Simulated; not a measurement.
## C4H12HfO4: geometry relaxation (part 1 of 2)

The run: geometry relaxation of C4H12HfO4 (Hf(OMe)4). Method and program: RKS PBE-D4/def2-SVP.

The geometry: GFN2-xTB start. Figures and captions count atoms from 1; the log counts them from 0 in places.

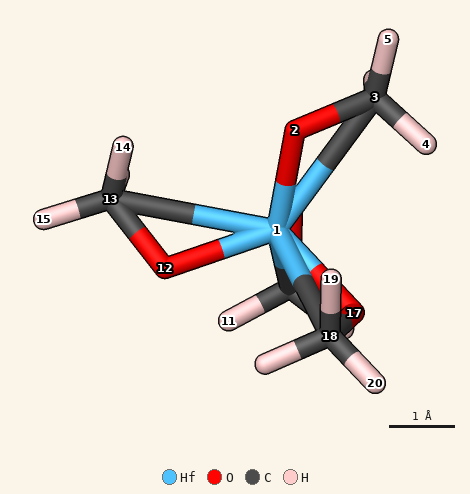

Fig. 1: The structure as given in the input (stick view, seen at a tilt; atoms are numbered from 1 in the order of the input). Sticks mark near contacts. Bond lengths as drawn: C–H 1.10 to 1.11 Å, C–Hf 2.64 Å, C–O 1.40 Å and Hf–O 1.86 Å.

The input:
```yaml
crystal:
  periodic: [false, false, false]
  atoms:
    - {symbol: Hf, position_ang: [0.003380, -0.005640, -0.001060]}
    - {symbol: O, position_ang: [-0.099720, -0.035130, 1.859440]}
    - {symbol: C, position_ang: [0.808040, -1.003580, 2.310250]}
    - {symbol: H, position_ang: [0.561400, -1.995900, 1.889940]}
    - {symbol: H, position_ang: [0.752770, -1.067880, 3.405320]}
    - {symbol: H, position_ang: [1.840330, -0.731760, 2.028530]}
    - {symbol: O, position_ang: [1.776050, 0.173020, -0.546430]}
    - {symbol: C, position_ang: [1.799050, -0.010760, -1.936010]}
    - {symbol: H, position_ang: [1.469900, -1.030970, -2.199840]}
    - {symbol: H, position_ang: [2.825320, 0.128210, -2.301650]}
    - {symbol: H, position_ang: [1.146770, 0.727240, -2.438660]}
    - {symbol: O, position_ang: [-0.954190, 1.444900, -0.673270]}
    - {symbol: C, position_ang: [-0.517690, 2.583660, 0.017980]}
    - {symbol: H, position_ang: [-0.733080, 2.491380, 1.096910]}
    - {symbol: H, position_ang: [-1.047530, 3.464930, -0.367550]}
    - {symbol: H, position_ang: [0.567510, 2.737700, -0.128340]}
    - {symbol: O, position_ang: [-0.712510, -1.599870, -0.647950]}
    - {symbol: C, position_ang: [-2.090210, -1.567560, -0.391730]}
    - {symbol: H, position_ang: [-2.284150, -1.467170, 0.692240]}
    - {symbol: H, position_ang: [-2.543990, -2.505430, -0.739200]}
    - {symbol: H, position_ang: [-2.567430, -0.729410, -0.928910]}
basis:
  gaussian: {orbitals: def2-SVP}
hamiltonian: {xc: pbe, dispersion: d4}
scf: {lower_state_search: "off"}
output: {orbitals: {seedname: orbitals}}
relax: {f_tol: 0.02, max_steps: 100}
```

Run on 4 threads of Arm Neoverse N1, 23 GiB of memory available, shared host.

Run as:
```bash
dft run in.yaml --threads 4 --pin off --events-out ev --progress --plain --max-ram 4787MiB
```

What the program printed:
```
Functional definition: PBE
  name "PBE"
  cite "Perdew, Burke & Ernzerhof, Phys. Rev. Lett. 77, 3865 (1996) doi:10.1103/PhysRevLett.77.3865"
  parent pbe
  parameter kappa = 0.804
  parameter beta = 0.06672455060314922
  exchange = pbe_x(kappa = kappa, mu = beta*pi^2/3)
  correlation = pbe_c(beta = beta)
these checks for a lower state are left out or cut short: stability, starts, cluster_reference, orbital_swaps, neighbouring_geometries, increment
2214 factors; their error is unknown
mean field evaluation 1: about -13795.2052 eV, gradient 1.1e2 eV
mean field evaluation 2: about -13707.8852 eV, gradient 2.3e2 eV
mean field evaluation 4: about -13818.3983 eV, gradient 1.2e1 eV
mean field evaluation 8: about -13818.7167 eV, gradient 1.4e-1 eV
mean field evaluation 16: about -13818.6027 eV, gradient 1.1e-4 eV
mean field -13818.60265586 eV, -507.8242810176 hartree, gradient 2.3e-6 eV, S^2 0.000000; 0 other end points of the search recorded, 0 dependent functions left out
the calculation of the forces begins
reference -13818.60273879 eV, -507.8242840653 hartree; 40, 40 occupied and 164, 164 virtual orbitals, 2214 factors
relax step   1: F+E_penalty+E_count = -13819.07124539 eV  Δ(F+E_penalty+E_count) = +0.000e0 eV  max|allowed force component| = 3.370e0 eV/Å  Δτ_max = 0.0000 Å  (20 SCF iters, accepted)
these checks for a lower state are left out or cut short: stability, starts, cluster_reference, orbital_swaps, neighbouring_geometries, increment
2214 factors; their error is unknown
mean field -13819.88949420 eV, -507.8715714543 hartree, gradient 1.6e-6 eV, S^2 0.000000; 0 other end points of the search recorded, 0 dependent functions left out
[... from here on the field's lines of each further geometry are left out, up to the last ...]
relax step   2: F+E_penalty+E_count = -13820.31459338 eV  Δ(F+E_penalty+E_count) = -1.243e0 eV  max|allowed force component| = 1.977e-1 eV/Å  Δτ_max = 0.1920 Å  (23 SCF iters, accepted)
relax step   3: F+E_penalty+E_count = -13820.57183148 eV  Δ(F+E_penalty+E_count) = -2.572e-1 eV  max|allowed force component| = 4.167e-1 eV/Å  Δτ_max = 0.1944 Å  (23 SCF iters, accepted)
relax step   4: F+E_penalty+E_count = -13820.81718905 eV  Δ(F+E_penalty+E_count) = -2.454e-1 eV  max|allowed force component| = 5.693e-1 eV/Å  Δτ_max = 0.1954 Å  (22 SCF iters, accepted)
relax step   5: F+E_penalty+E_count = -13821.09066392 eV  Δ(F+E_penalty+E_count) = -2.735e-1 eV  max|allowed force component| = 3.152e-1 eV/Å  Δτ_max = 0.2000 Å  (23 SCF iters, accepted)
relax step   6: F+E_penalty+E_count = -13821.26468556 eV  Δ(F+E_penalty+E_count) = -1.740e-1 eV  max|allowed force component| = 2.358e-1 eV/Å  Δτ_max = 0.2000 Å  (22 SCF iters, accepted)
relax step   7: F+E_penalty+E_count = -13821.34978653 eV  Δ(F+E_penalty+E_count) = -8.510e-2 eV  max|allowed force component| = 3.006e-1 eV/Å  Δτ_max = 0.2000 Å  (22 SCF iters, accepted)
relax step   8: F+E_penalty+E_count = -13821.39132299 eV  Δ(F+E_penalty+E_count) = -4.154e-2 eV  max|allowed force component| = 1.548e-1 eV/Å  Δτ_max = 0.1443 Å  (24 SCF iters, accepted)
relax step   9: F+E_penalty+E_count = -13821.39689804 eV  Δ(F+E_penalty+E_count) = -5.575e-3 eV  max|allowed force component| = 2.684e-1 eV/Å  Δτ_max = 0.0756 Å  (25 SCF iters, accepted)
relax step  10: F+E_penalty+E_count = -13821.39945483 eV  Δ(F+E_penalty+E_count) = -2.557e-3 eV  max|allowed force component| = 8.361e-2 eV/Å  Δτ_max = 0.0890 Å  (20 SCF iters, accepted)
relax step  11: F+E_penalty+E_count = -13821.40206132 eV  Δ(F+E_penalty+E_count) = -2.606e-3 eV  max|allowed force component| = 3.664e-2 eV/Å  Δτ_max = 0.0207 Å  (20 SCF iters, accepted)
relax step  12: F+E_penalty+E_count = -13821.40343454 eV  Δ(F+E_penalty+E_count) = -1.373e-3 eV  max|allowed force component| = 3.080e-3 eV/Å  Δτ_max = 0.0339 Å  (19 SCF iters, accepted)
relax step  13: F+E_penalty+E_count = -13821.40488870 eV  Δ(F+E_penalty+E_count) = -1.454e-3 eV  max|allowed force component| = 5.453e-2 eV/Å  Δτ_max = 0.1016 Å  (18 SCF iters, accepted)
relax step  14: F+E_penalty+E_count = -13821.40579455 eV  Δ(F+E_penalty+E_count) = -9.059e-4 eV  max|allowed force component| = 5.210e-2 eV/Å  Δτ_max = 0.0468 Å  (19 SCF iters, accepted)
relax step  15: F+E_penalty+E_count = -13821.40686735 eV  Δ(F+E_penalty+E_count) = -1.073e-3 eV  max|allowed force component| = 3.721e-2 eV/Å  Δτ_max = 0.0450 Å  (19 SCF iters, accepted)
relax step  16: F+E_penalty+E_count = -13821.40774541 eV  Δ(F+E_penalty+E_count) = -8.781e-4 eV  max|allowed force component| = 4.361e-2 eV/Å  Δτ_max = 0.0517 Å  (18 SCF iters, accepted)
relax step  17: F+E_penalty+E_count = -13821.40845830 eV  Δ(F+E_penalty+E_count) = -7.129e-4 eV  max|allowed force component| = 4.296e-2 eV/Å  Δτ_max = 0.0387 Å  (18 SCF iters, accepted)
relax step  18: F+E_penalty+E_count = -13821.40913996 eV  Δ(F+E_penalty+E_count) = -6.817e-4 eV  max|allowed force component| = 4.615e-2 eV/Å  Δτ_max = 0.0436 Å  (18 SCF iters, accepted)
relax step  19: F+E_penalty+E_count = -13821.40489333 eV  Δ(F+E_penalty+E_count) = +4.247e-3 eV  max|allowed force component| = 1.706e-1 eV/Å  Δτ_max = 0.0508 Å  (19 SCF iters, rejected (line search))
relax step  20: F+E_penalty+E_count = -13821.40998154 eV  Δ(F+E_penalty+E_count) = -8.416e-4 eV  max|allowed force component| = 3.814e-3 eV/Å  Δτ_max = 0.0248 Å  (19 SCF iters, accepted)
relax step  21: F+E_penalty+E_count = -13821.41053971 eV  Δ(F+E_penalty+E_count) = -5.582e-4 eV  max|allowed force component| = 5.843e-3 eV/Å  Δτ_max = 0.0391 Å  (18 SCF iters, accepted)
the calculation of the forces begins
reference -13821.02220710 eV, -507.9131978857 hartree; 40, 40 occupied and 164, 164 virtual orbitals, 2214 factors
relax step  22: F+E_penalty+E_count = -13821.39854602 eV  Δ(F+E_penalty+E_count) = +1.199e-2 eV  max|allowed force component| = 2.482e-1 eV/Å  Δτ_max = 0.1497 Å  (19 SCF iters, rejected (line search))
these checks for a lower state are left out or cut short: stability, starts, cluster_reference, orbital_swaps, neighbouring_geometries, increment
2214 factors; their error is unknown
mean field -13821.03447864 eV, -507.9136488565 hartree, gradient 1.9e-6 eV, S^2 0.000000; 0 other end points of the search recorded, 0 dependent functions left out
the calculation of the forces begins
reference -13821.03455995 eV, -507.9136518446 hartree; 40, 40 occupied and 164, 164 virtual orbitals, 2214 factors
relax step  23: F+E_penalty+E_count = -13821.41084533 eV  Δ(F+E_penalty+E_count) = -3.056e-4 eV  max|allowed force component| = 4.652e-3 eV/Å  Δτ_max = 0.0219 Å  (18 SCF iters, accepted)
```

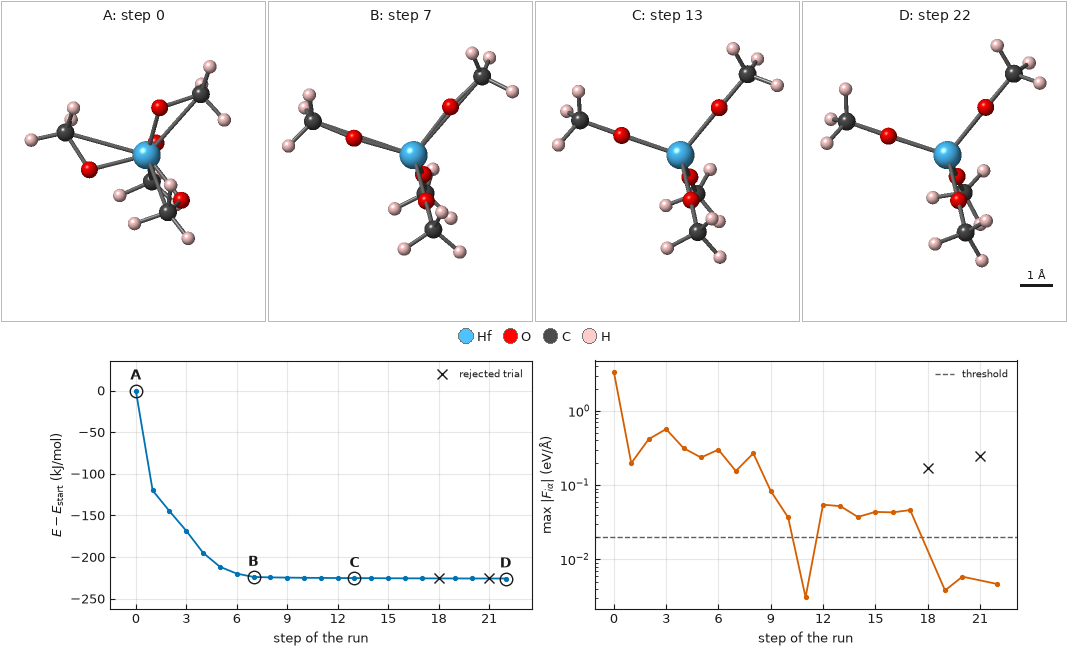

Fig. 2: Frames of the relaxation (ball-and-stick view, seen at a tilt) above the curves, on which the letters mark them (the first geometry is step 0 here and step 1 in the log).

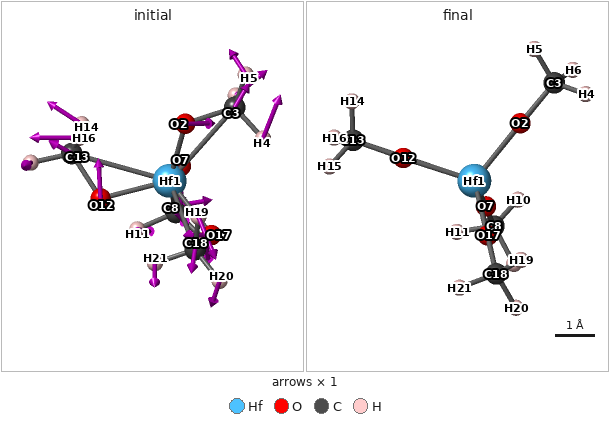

Fig. 3: Before (left) and after (right) the relaxation, at one scale (ball-and-stick view, seen at a tilt). The pink arrows give the displacements, at true length. The atom that moves furthest after the best rigid fit is H11 (1.33 Å). Largest moves by element: H 1.33 Å, O 1.05 Å, C 0.76 Å, Hf 0.01 Å. Among the contacts that change: Hf1–C13 2.641 → 3.337 Å, Hf1–O12 1.864 → 1.947 Å, C13–H15 1.098 → 1.115 Å, O12–C13 1.402 → 1.390 Å. Among the angles that change: Hf1–O17–C18 107.1° → 178.4°, Hf1–C8–O7 42.4° → 0.9°, Hf1–C8–H10 151.6° → 112.3°. After 22 geometry steps the energy has fallen by 225.7 kJ/mol. The largest force component goes from 3.4 to 0.0047 eV/Å. The line search rejected the trial steps at points 18, 21 (counted from 0) and went back. (Atoms are counted from 1 in the order of the input.)

```
Total energy: -13821.41092664 eV, -507.9274830653 hartree
Atom 0 at    -0.000137     0.000115     0.000081 Å, force     0.001377    -0.000583    -0.000624 eV/Å
Atom 1 at     0.749159    -0.628870     1.683737 Å, force     0.002015    -0.002800     0.001295 eV/Å
Atom 2 at     1.307158    -1.103754     2.865164 Å, force    -0.002031     0.001495    -0.001705 eV/Å
Atom 3 at     0.856750    -2.078571     3.165621 Å, force     0.001265     0.004652     0.000008 eV/Å
Atom 4 at     1.148258    -0.388814     3.705884 Å, force     0.002502    -0.002554    -0.001537 eV/Å
Atom 5 at     2.406388    -1.260665     2.762745 Å, force    -0.003907    -0.000680     0.001624 eV/Å
Atom 6 at     1.322918    -0.200836    -1.414487 Å, force     0.000052     0.000036    -0.003446 eV/Å
Atom 7 at     2.238163    -0.349978    -2.450234 Å, force    -0.001664     0.000591     0.002993 eV/Å
Atom 8 at     1.950431    -1.184475    -3.131579 Å, force     0.002011     0.003535     0.000965 eV/Å
Atom 9 at     3.259246    -0.572469    -2.061532 Å, force    -0.002620    -0.000681    -0.002847 eV/Å
Atom 10 at     2.309734     0.576008    -3.067342 Å, force     0.001344    -0.003363     0.003045 eV/Å
Atom 11 at    -0.490046     1.877159     0.168497 Å, force     0.001276     0.003690     0.001283 eV/Å
Atom 12 at    -0.811084     3.221658     0.316501 Å, force    -0.000283    -0.002934    -0.000895 eV/Å
Atom 13 at    -0.773220     3.534538     1.386117 Å, force     0.000228     0.000834    -0.004107 eV/Å
Atom 14 at    -1.838393     3.437978    -0.059065 Å, force     0.002843     0.001043     0.002541 eV/Å
Atom 15 at    -0.104446     3.873931    -0.247958 Å, force    -0.004180    -0.002358     0.001316 eV/Å
Atom 16 at    -1.582383    -1.047114    -0.437511 Å, force    -0.003599    -0.000590     0.000841 eV/Å
Atom 17 at    -2.734156    -1.767969    -0.731479 Å, force     0.002460     0.001011     0.000265 eV/Å
Atom 18 at    -3.068813    -2.375266     0.141784 Å, force     0.001726     0.000811    -0.004329 eV/Å
Atom 19 at    -2.568864    -2.469019    -1.582618 Å, force    -0.002471     0.002605     0.002073 eV/Å
Atom 20 at    -3.576642    -1.093606    -1.012315 Å, force     0.001658    -0.003759     0.001240 eV/Å
Dipole moment:     0.000001    -0.000028    -0.000029 e Å
Checks for a lower state left out: stability, starts, cluster_reference, orbital_swaps, neighbouring_geometries, increment
```

Trajectory as extended XYZ (Å, eV, eV/Å), 10 of the 23 frames kept, from step=1 to step=23:
```
21
Properties=species:S:1:pos:R:3:forces:R:3 step=1 energy=-13819.07124
Hf    0.0034   -0.0056   -0.0011   -0.0072  -0.0021   0.0145
O    -0.0997   -0.0351    1.8594   -0.5466   0.3915   3.3378
C     0.8080   -1.0036    2.3102    0.0221  -0.0330   0.5273
H     0.5614   -1.9959    1.8899    0.0677  -0.4508  -0.0075
H     0.7528   -1.0679    3.4053    0.1285  -0.2002   0.4407
H     1.8403   -0.7318    2.0285    0.4479  -0.0960   0.0558
O     1.7760    0.1730   -0.5464    3.3696   0.3641  -0.4310
C     1.7991   -0.0108   -1.9360    0.4874   0.0224  -0.2123
H     1.4699   -1.0310   -2.1998   -0.0350  -0.3140  -0.3355
H     2.8253    0.1282   -2.3016    0.3439   0.0304  -0.3640
H     1.1468    0.7272   -2.4387   -0.1412   0.1917  -0.3813
O    -0.9542    1.4449   -0.6733   -2.0385   2.2488  -1.5362
C    -0.5177    2.5837    0.0180   -0.2463   0.4423  -0.1391
H    -0.7331    2.4914    1.0969   -0.0105   0.2209   0.4044
H    -1.0475    3.4649   -0.3675   -0.0930   0.4960  -0.0206
H     0.5675    2.7377   -0.1283    0.3597   0.2605   0.0494
O    -0.7125   -1.5999   -0.6480   -0.7649  -3.0184  -1.3840
C    -2.0902   -1.5676   -0.3917   -0.2650  -0.4290  -0.1745
H    -2.2841   -1.4672    0.6922   -0.2914  -0.0060   0.3405
H    -2.5440   -2.5054   -0.7392   -0.3875  -0.3143  -0.0584
H    -2.5674   -0.7294   -0.9289   -0.3997   0.1952  -0.1260
21
Properties=species:S:1:pos:R:3:forces:R:3 step=3 energy=-13820.57183
Hf    0.0022   -0.0047   -0.0005    0.0027  -0.0024   0.0016
O     0.0535   -0.0978    1.9859    0.3422  -0.2960  -0.3031
C     0.8949   -1.1043    2.5453    0.0296   0.0383   0.2671
H     0.6488   -2.1237    2.1564    0.0015   0.0440   0.0260
H     0.7746   -1.1433    3.6509   -0.0363   0.0361  -0.0203
H     1.9778   -0.9115    2.3385   -0.1203   0.0037   0.0396
O     1.8561    0.0843   -0.7160   -0.4167  -0.1283  -0.3262
C     1.9834   -0.0176   -2.1331    0.2616  -0.0354  -0.0679
H     1.6981   -1.0320   -2.5100    0.0562   0.1003   0.0580
H     3.0364    0.1635   -2.4444   -0.0069   0.0081   0.0559
H     1.3532    0.7357   -2.6683    0.0376  -0.0253   0.0247
O    -0.9932    1.6210   -0.5683    0.3599   0.0242   0.4061
C    -0.5734    2.8491    0.0232   -0.1794   0.1955  -0.0503
H    -0.7681    2.8750    1.1251   -0.0080  -0.0029  -0.1283
H    -1.1222    3.7064   -0.4264   -0.0144  -0.0457  -0.0269
H     0.5167    3.0428   -0.1359   -0.0514  -0.0039  -0.0057
O    -0.9091   -1.6252   -0.7077   -0.2882   0.4042   0.2203
C    -2.3055   -1.7258   -0.4352   -0.1115  -0.1985  -0.1472
H    -2.5278   -1.6552    0.6587    0.0131  -0.0165  -0.0474
H    -2.7011   -2.7064   -0.7821    0.0555   0.0015  -0.0069
H    -2.8953   -0.9300   -0.9562    0.0731  -0.1011   0.0310
```

The PBE-D4/def2-SVP relaxation behind this (21 atoms in its input) took 98 s on 4 threads of Arm Neoverse N1. The machine was shared, and the program was a development build.
